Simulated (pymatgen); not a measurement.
# SrCrF₄: X-ray and neutron lines compared

SrCrF₄ in the tetragonal space group I4/mcm, a = 5.673 Å and c = 10.920 Å. Both patterns were computed from this one structure by kinematic theory, for Ag Kα radiation (0.5609 Å) and neutrons of 1.909 Å (nuclear scattering alone). The axis Q = 4π sin θ/λ doesn’t depend on the wavelength, so lines of the same planes stand at the same place.

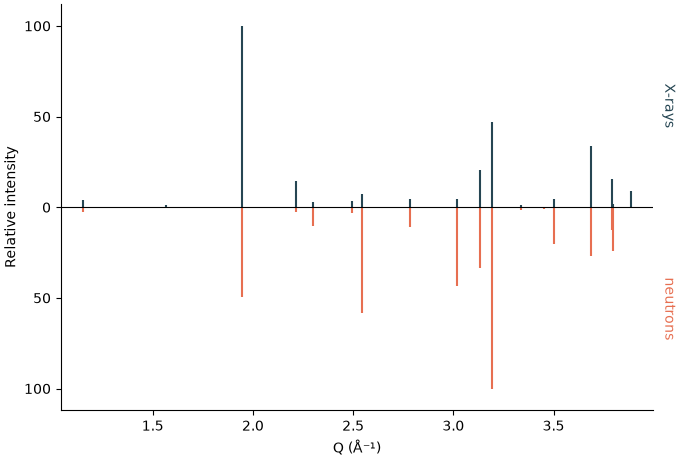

In the range that both cover, (112) (d = 3.233 Å) is the strongest line with X-rays and (204) (d = 1.967 Å) with neutrons. (204) goes from 47 % with X-rays to 100 % with neutrons. (112) goes from 100 % with X-rays to 49 % with neutrons. X-rays scatter from electrons, so Sr with 38 of them outweighs F with 9, and the atoms' scattering falls off towards high Q. Neutrons scatter from nuclei, without such a fall-off, and with scattering lengths that have nothing to do with the number of electrons: 7.0 fm for Sr, 3.6 fm for Cr and 5.7 fm for F. The X-ray pattern was computed with the atoms at rest, the neutron pattern with B factors of 0.9 to 1.4 Å². Both patterns are scaled to their strongest line in the range shown, and some weak lines are left out.

Wall times of the underlying runs (pymatgen, SrCrF4), all on 1 thread of Arm Neoverse V1, shared host:

| run | wall time |
| --- | --- |
| X-ray powder pattern | 1.6 s |
| neutron powder pattern | 1.6 s |
